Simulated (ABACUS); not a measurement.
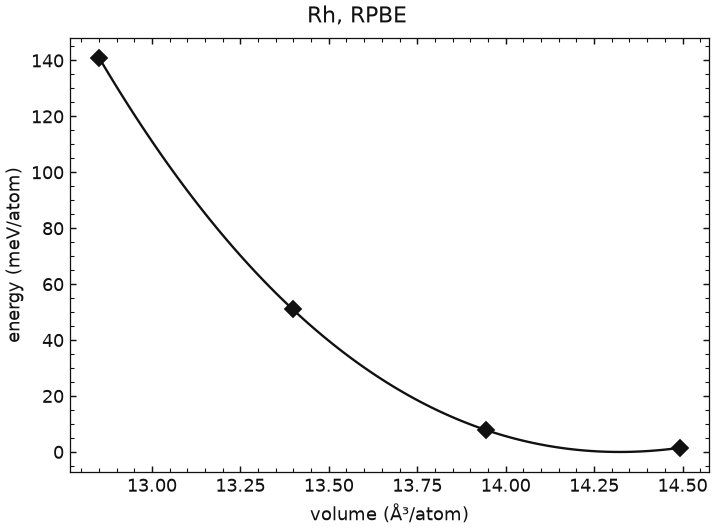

Plotted: energy against volume for Rh, space group Fm-3m (No. 225).

The given structure:
```
CELL_PARAMETERS angstrom
0.00000 1.89785 1.89785
1.89785 0.00000 1.89785
1.89785 1.89785 0.00000
ATOMIC_POSITIONS crystal
Rh 0.00000 0.00000 0.00000
```

How it was computed, with ABACUS 3.10.1: DFT in plane waves or numerical atomic orbitals with pseudopotentials, no spin polarisation; energies at scaled volumes of the given cell, shape and fractions fixed, counted from the fit's minimum, third-order Birch-Murnaghan fit. Level: RPBE.

| setting | value |
| --- | --- |
| k mesh | 10×10×10 |
| occupations | Fermi–Dirac |
| smearing width | 0.05 eV |
| potentials | PseudoDojo NC SR 0.4.1 PBE standard |
| wave cutoff | 1211 eV |
| density cutoff | 4844 eV |
| program settings | basis pw |

How stiff is the solid, and where is its volume at rest?

A third-order Birch–Murnaghan fit gives V0 = 14.32 Å³/atom, B0 = 239 GPa and B′ = 5.2.

Cost: 5 timed runs behind this (RPBE equation of state) took 2.4 to 12 s of wall time each (median 2.9 s), on 4 MPI ranks of Intel Xeon Platinum 8488C (Sapphire Rapids). Launch command: `OMP_NUM_THREADS=1 mpirun -np 4 abacus > log`. The hosts were shared with other jobs, which can slow a run.
